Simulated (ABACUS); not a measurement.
**Band-structure run, with input and output: Nb**

Nb (1 atom in the cell), computed with Kohn-Sham DFT of a periodic cell, PW91, PseudoDojo NC SR 0.5 PBE standard, no spin polarisation (ABACUS 3.10.1).

The structure derives from an entry of the Crystallography Open Database. It belongs to a series of runs on one base structure; here: bands on the converged density.

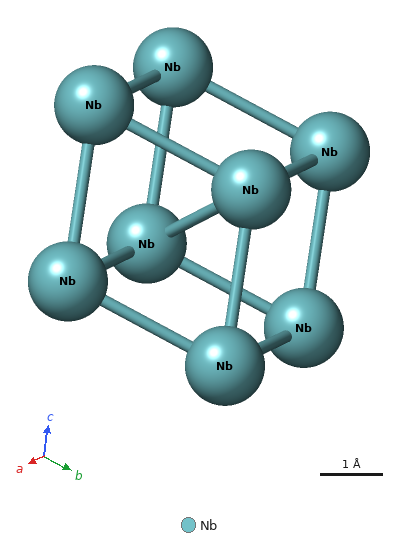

The structure as given in the input (ball-and-stick view of the cell of the calculation, seen slightly off an axis).

### Input file
```
INPUT_PARAMETERS
suffix              Nb
calculation         nscf
basis_type          pw
pseudo_dir          ./
symmetry            -1
dft_functional      GGA_X_PW91+GGA_C_PW91
ecutwfc             82.0
pseudo_rcut         10
nspin               1
nbands              17
ks_solver           dav
smearing_method     fd
smearing_sigma      0.00367493
scf_thr             1e-08
scf_nmax            100
mixing_type         broyden
mixing_beta         0.7
init_chg            file
pw_diag_thr         1e-07
out_band            1
kpar                4
```

### File STRU
```
ATOMIC_SPECIES
Nb 92.9064 Nb.upf

LATTICE_CONSTANT
1.8897261246

LATTICE_VECTORS
-1.6639500000 1.6639500000 1.6639500000
1.6639500000 -1.6639500000 1.6639500000
1.6639500000 1.6639500000 -1.6639500000

ATOMIC_POSITIONS
Direct

Nb
0.0
1
0.0000000000 0.0000000000 0.0000000000 1 1 1
```

### File KPT
```
K_POINTS
8
Line
0.00000000 0.00000000 0.00000000 10 // G
0.50000000 -0.50000000 0.50000000 10 // H
0.00000000 0.00000000 0.50000000 10 // N
0.00000000 0.00000000 0.00000000 10 // G
0.25000000 0.25000000 0.25000000 10 // P
0.50000000 -0.50000000 0.50000000 1 // H
0.25000000 0.25000000 0.25000000 10 // P
0.00000000 0.00000000 0.50000000 1 // N
```

Machine: 4 threads of AMD EPYC (Zen 3), 16 GiB of memory available, shared host.

Command:
```bash
OMP_NUM_THREADS=1 mpirun -np 4 abacus > log
```

### Log
```
ABACUS v3.10.1

               Atomic-orbital Based Ab-initio Computation at UStc

 ------------------------------------------------------------------------------------

 READING GENERAL INFORMATION
                           global_out_dir = OUT.Nb/
                           global_in_card = INPUT
                               pseudo_dir = ./
                              orbital_dir =
                                    DSIZE = 4
                                    GSIZE = 1

 READING UNITCELL INFORMATION
                                    ntype = 1
                  lattice constant (Bohr) = 1.88973
              lattice constant (Angstrom) = 1

 READING ATOM TYPE 1
                               atom label = Nb
                      L=0, number of zeta = 1
                      L=1, number of zeta = 1
                      L=2, number of zeta = 1
             number of atom for this type = 1

                        TOTAL ATOM NUMBER = 1
DIRECT COORDINATES
    atom                   x                   y                   z     mag                  vx                  vy                  vz
taud_Nb1            0.0000000000        0.0000000000        0.0000000000  0.0000        0.0000000000        0.0000000000        0.0000000000

                          Volume (Bohr^3) = 124.359
                             Volume (A^3) = 18.4281

 Lattice vectors: (Cartesian coordinate: in unit of a_0)
             -1.66395            +1.66395            +1.66395
             +1.66395            -1.66395            +1.66395
             +1.66395            +1.66395            -1.66395
 Reciprocal vectors: (Cartesian coordinate: in unit of 2 pi/a_0)
                   +0            +0.30049            +0.30049
             +0.30049                  +0            +0.30049
             +0.30049            +0.30049                  +0
 The esolver type has been set to : ksdft_pw

                PAO radial cut off (Bohr) = 10

 Read in pseudopotential file is Nb.upf
                     pseudopotential type = NC
          exchange-correlation functional = PBE
                 nonlocal core correction = 1
                        valence electrons = 13
                                     lmax = 2
                           number of zeta = 4
                     number of projectors = 6
                           L of projector = 0
                           L of projector = 0
                           L of projector = 1
                           L of projector = 1
                           L of projector = 2
                           L of projector = 2
 XC functional updated to : GGA_X_PW91+GGA_C_PW91
          exchange-correlation functional = GGA_X_PW91+GGA_C_PW91
     initial pseudo atomic orbital number = 10

 SETUP THE ELECTRONS NUMBER
            electron number of element Nb = 13
      total electron number of element Nb = 13
            AUTOSET number of electrons:  = 13
                           occupied bands = 7
                                   NBANDS = 17
                                   NLOCAL = 9

%%%%%%%%%%%%%%%%%%%%%%%%%%%%%%%%%%%%%%%%%%%%%%%%%%%%%%%%%%%%%%%%%%%%%%%%%%%%%%%%%%%%%%%%%%%%%%%%%%%%%%%%%%
 Warning: the number of valence electrons in pseudopotential > 5 for Nb: [Kr] 4d4 5s1
 Pseudopotentials with additional electrons can yield (more) accurate outcomes, but may be less efficient.
 If you're confident that your chosen pseudopotential is appropriate, you can safely ignore this warning.
%%%%%%%%%%%%%%%%%%%%%%%%%%%%%%%%%%%%%%%%%%%%%%%%%%%%%%%%%%%%%%%%%%%%%%%%%%%%%%%%%%%%%%%%%%%%%%%%%%%%%%%%%%

 SETUP THE PLANE WAVE BASIS
 energy cutoff for charge/potential (unit:Ry) = 328
            fft grid for charge/potential = [ 32, 32, 32 ]
                        fft grid division = [ 1, 1, 1 ]
        big fft grid for charge/potential = [ 32, 32, 32 ]
                                     nbxx = 32768
                                     nrxx = 32768

 SETUP PLANE WAVES FOR CHARGE/POTENTIAL
                    number of plane waves = 12527
                         number of sticks = 731

 PARALLEL PW FOR CHARGE/POTENTIAL
     PROC   COLUMNS(POT)             PW
        1            731          12527
 --------------- sum -------------------
        1            731          12527
                            number of |g| = 153
                                  max |g| = 29.6165
                                  min |g| = 0

----------- Double Check Mixing Parameters Begin ------------
mixing_type: broyden
mixing_beta: 0.7
mixing_gg0: 1
mixing_gg0_min: 0.1
mixing_ndim: 8
----------- Double Check Mixing Parameters End ------------

 SETUP K-POINTS
                                    nspin = 1
                                   nkstot = 62
K-POINTS DIRECT COORDINATES
 KPOINTS    DIRECT_X    DIRECT_Y    DIRECT_Z  WEIGHT
       1  0.00000000  0.00000000  0.00000000  1.0000
       2  0.05000000 -0.05000000  0.05000000  1.0000
       3  0.10000000 -0.10000000  0.10000000  1.0000
       4  0.15000000 -0.15000000  0.15000000  1.0000
       5  0.20000000 -0.20000000  0.20000000  1.0000
       6  0.25000000 -0.25000000  0.25000000  1.0000
       7  0.30000000 -0.30000000  0.30000000  1.0000
       8  0.35000000 -0.35000000  0.35000000  1.0000
       9  0.40000000 -0.40000000  0.40000000  1.0000
      10  0.45000000 -0.45000000  0.45000000  1.0000
      11  0.50000000 -0.50000000  0.50000000  1.0000
      12  0.45000000 -0.45000000  0.50000000  1.0000
      13  0.40000000 -0.40000000  0.50000000  1.0000
      14  0.35000000 -0.35000000  0.50000000  1.0000
      15  0.30000000 -0.30000000  0.50000000  1.0000
      16  0.25000000 -0.25000000  0.50000000  1.0000
      17  0.20000000 -0.20000000  0.50000000  1.0000
      18  0.15000000 -0.15000000  0.50000000  1.0000
      19  0.10000000 -0.10000000  0.50000000  1.0000
      20  0.05000000 -0.05000000  0.50000000  1.0000
      21  0.00000000  0.00000000  0.50000000  1.0000
      22  0.00000000  0.00000000  0.45000000  1.0000
      23  0.00000000  0.00000000  0.40000000  1.0000
      24  0.00000000  0.00000000  0.35000000  1.0000
      25  0.00000000  0.00000000  0.30000000  1.0000
      26  0.00000000  0.00000000  0.25000000  1.0000
      27  0.00000000  0.00000000  0.20000000  1.0000
      28  0.00000000  0.00000000  0.15000000  1.0000
      29  0.00000000  0.00000000  0.10000000  1.0000
      30  0.00000000  0.00000000  0.05000000  1.0000
[... 32 further k points ...]

           k-point number in this process = 16
       minimum distributed K point number = 15

[... K-POINTS CARTESIAN COORDINATES: 16 rows ...]

[... K-POINTS DIRECT COORDINATES: 16 rows ...]

 SETUP PLANE WAVES FOR WAVE FUNCTIONS
     energy cutoff for wavefunc (unit:Ry) = 82
              fft grid for wave functions = [ 32, 32, 32 ]
                    number of plane waves = 2123
                         number of sticks = 221

 PARALLEL PW FOR WAVE FUNCTIONS
     PROC   COLUMNS(POT)             PW
        1            221           2123
 --------------- sum -------------------
        1            221           2123

 SETUP NONLOCAL PSEUDOPOTENTIALS IN PLANE WAVE BASIS
 Nb non-local projectors:
 projector 1 L=0
 projector 2 L=0
 projector 3 L=1
 projector 4 L=1
 projector 5 L=2
 projector 6 L=2
      TOTAL NUMBER OF NONLOCAL PROJECTORS = 18

 Init Non-Local PseudoPotential table :
 Init Non-Local-Pseudopotential done.

                                     npwx = 1572

 Make real space PAO into reciprocal space.
       max mesh points in Pseudopotential = 1001
     dq(describe PAO in reciprocal space) = 0.01
                                    max q = 1091

 number of pseudo atomic orbitals for Nb is 4
WARNING: norm of atomic wavefunction # 3 of atomic type Nb is 0.999884, renormalized
WARNING: norm of atomic wavefunction # 4 of atomic type Nb is 0.999302, renormalized

 -------------------------------------------
 NONSELF-CONSISTENT
 -------------------------------------------
                                 init_chg = file
 try to read charge from file
 Read in the charge density: OUT.Nb//Nb-CHARGE-DENSITY.restart

 PW ALGORITHM --------------- ION=   1  ELEC=   1--------------------------------
 k(1/62) Iter steps (avg)=14 threshold=1e-07
 k(2/62) Iter steps (avg)=15 threshold=1e-07
 k(3/62) Iter steps (avg)=15 threshold=1e-07
 k(4/62) Iter steps (avg)=18 threshold=1e-07
 k(5/62) Iter steps (avg)=15 threshold=1e-07
 k(6/62) Iter steps (avg)=15 threshold=1e-07
 k(7/62) Iter steps (avg)=19 threshold=1e-07
 k(8/62) Iter steps (avg)=14 threshold=1e-07
 k(9/62) Iter steps (avg)=16 threshold=1e-07
 k(10/62) Iter steps (avg)=22 threshold=1e-07
 k(11/62) Iter steps (avg)=15 threshold=1e-07
 k(12/62) Iter steps (avg)=28 threshold=1e-07
 k(13/62) Iter steps (avg)=22 threshold=1e-07
 k(14/62) Iter steps (avg)=21 threshold=1e-07
 k(15/62) Iter steps (avg)=17 threshold=1e-07
 k(16/62) Iter steps (avg)=17 threshold=1e-07
[... levels at 16 k points of this process ...]

 Density error is 0.00000000000
                          Error Threshold = 1.00000000000e-07
----------------------------------------------------------
     Energy           Rydberg                 eV
----------------------------------------------------------
 E_KohnSham     -124.7368346092      -1697.1317011688
 E_KS(sigma->0) -124.7361244895      -1697.1220394950
 E_Harris       -124.7368346092      -1697.1317011688
 E_band         -5.2960301983        -72.0561874773
 E_one_elec     -15.9255071401       -216.6776406447
 E_Hartree      15.2079925239        206.9153534661
 E_xc           -26.2204600091       -356.7476603047
 E_Ewald        -97.7974397446       -1330.6024303378
 E_entropy(-TS) -0.0014202393        -0.0193233476
 E_descf        0.0000000000         0.0000000000
 E_exx          0.0000000000         0.0000000000
 E_Fermi        1.3122068675         17.8534903527
----------------------------------------------------------

 charge density convergence is achieved
 final etot is -1697.1317012 eV
 EFERMI = 17.853490353 eV

 STATE ENERGY(eV) AND OCCUPATIONS    NSPIN == 1
 1/16 kpoint (Cartesian) = 0.0000 0.0000 0.0000 (1553 pws)
       1       -36.8774      0.0322581
       2       -12.2472      0.0322581
       3       -12.2472      0.0322581
       4       -12.2472      0.0322581
       5        11.6536      0.0322581
       6        17.8377      0.0186586
       7        17.8377      0.0186586
       8        17.8377      0.0186586
       9        20.6695    1.11890e-26
      10        20.6695    1.11890e-26
      11        31.7592        0.00000
      12        31.7592        0.00000
      13        31.7592        0.00000
      14        42.2549        0.00000
      15        42.2549        0.00000
      16        45.0266        0.00000
      17        45.0266        0.00000

 2/16 kpoint (Cartesian) = 0.0000 0.030049 0.0000 (1533 pws)
       1       -36.8666      0.0322581
       2       -12.2934      0.0322581
       3       -12.2676      0.0322581
       4       -12.2676      0.0322581
       5        11.8549      0.0322581
       6        17.8173      0.0217298
       7        17.8173      0.0217298
       8        17.9284     0.00589199
       9        20.3729    4.21709e-24
      10        20.7709    1.47232e-27
      11        32.0327        0.00000
      12        32.1045        0.00000
      13        32.1045        0.00000
      14        40.1053        0.00000
      15        42.5938        0.00000
      16        44.8078        0.00000
      17        44.8078        0.00000

 3/16 kpoint (Cartesian) = 0.0000 0.060098 0.0000 (1537 pws)
       1       -36.8358      0.0322581
       2       -12.4194      0.0322581
       3       -12.3272      0.0322581
       4       -12.3272      0.0322581
       5        12.4272      0.0322581
       6        17.7896      0.0252318
       7        17.7896      0.0252318
       8        18.1976    3.30877e-05
       9        19.5998    2.19104e-17
      10        21.0522    5.31039e-30
      11        32.7273        0.00000
      12        33.0823        0.00000
      13        33.0823        0.00000
      14        37.1002        0.00000
      15        43.6124        0.00000
      16        43.9650        0.00000
      17        43.9650        0.00000

 4/16 kpoint (Cartesian) = 0.0000 0.090147 0.0000 (1549 pws)
       1       -36.7887      0.0322581
       2       -12.5927      0.0322581
       3       -12.4209      0.0322581
       4       -12.4209      0.0322581
       5        13.2752      0.0322581
       6        17.8323      0.0194975
       7        17.8323      0.0194975
       8        18.5787    1.62008e-08
       9        18.6354    5.20982e-09
      10        21.4365    2.43797e-33
      11        33.6062        0.00000
      12        34.4900        0.00000
      13        34.5027        0.00000
      14        34.5027        0.00000
      15        42.4188        0.00000
      16        42.4188        0.00000
      17        45.2952        0.00000

 5/16 kpoint (Cartesian) = 0.0000 0.12020 0.0000 (1545 pws)
       1       -36.7314      0.0322581
       2       -12.7735      0.0322581
       3       -12.5403      0.0322581
       4       -12.5403      0.0322581
       5        14.2304      0.0322581
       6        17.4982      0.0322316
       7        18.0258    0.000996170
       8        18.0258    0.000996170
       9        19.2241    4.01112e-14
      10        21.7950    1.87496e-36
      11        32.6972        0.00000
      12        34.5036        0.00000
      13        35.8012        0.00000
      14        35.8012        0.00000
      15        40.9464        0.00000
      16        40.9464        0.00000
      17        46.4946        0.00000

 6/16 kpoint (Cartesian) = 0.0000 0.15024 0.0000 (1541 pws)
       1       -36.6705      0.0322581
       2       -12.9282      0.0322581
       3       -12.6742      0.0322581
       4       -12.6742      0.0322581
       5        15.0232      0.0322581
       6        16.4766      0.0322581
       7        18.4286    3.25998e-07
       8        18.4286    3.25998e-07
       9        19.9347    2.70069e-20
      10        22.0733    7.17954e-39
      11        32.0407        0.00000
      12        35.3479        0.00000
      13        35.4271        0.00000
      14        35.4271        0.00000
      15        41.3381        0.00000
      16        41.3381        0.00000
      17        44.8584        0.00000

[... levels at 10 further k points ...]

 --------------------------------------------
 !FINAL_ETOT_IS -1697.131701168764 eV
 --------------------------------------------

 Output bands in file: OUT.Nb/BANDS_1.dat
```

### Summary

```json
{"quantity": "outcome", "value": "converged"}
{"quantity": "space group (tolerance 0.01 Å)", "value": "Im-3m (229)"}
{"quantity": "electrons treated", "value": "13"}
{"quantity": "Fermi energy of the self-consistent step", "value": "17.495 eV"}
{"quantity": "wall time", "value": "4.5 s (CPU time 14 s)"}
{"quantity": "peak memory", "value": "0.32 GiB"}
```
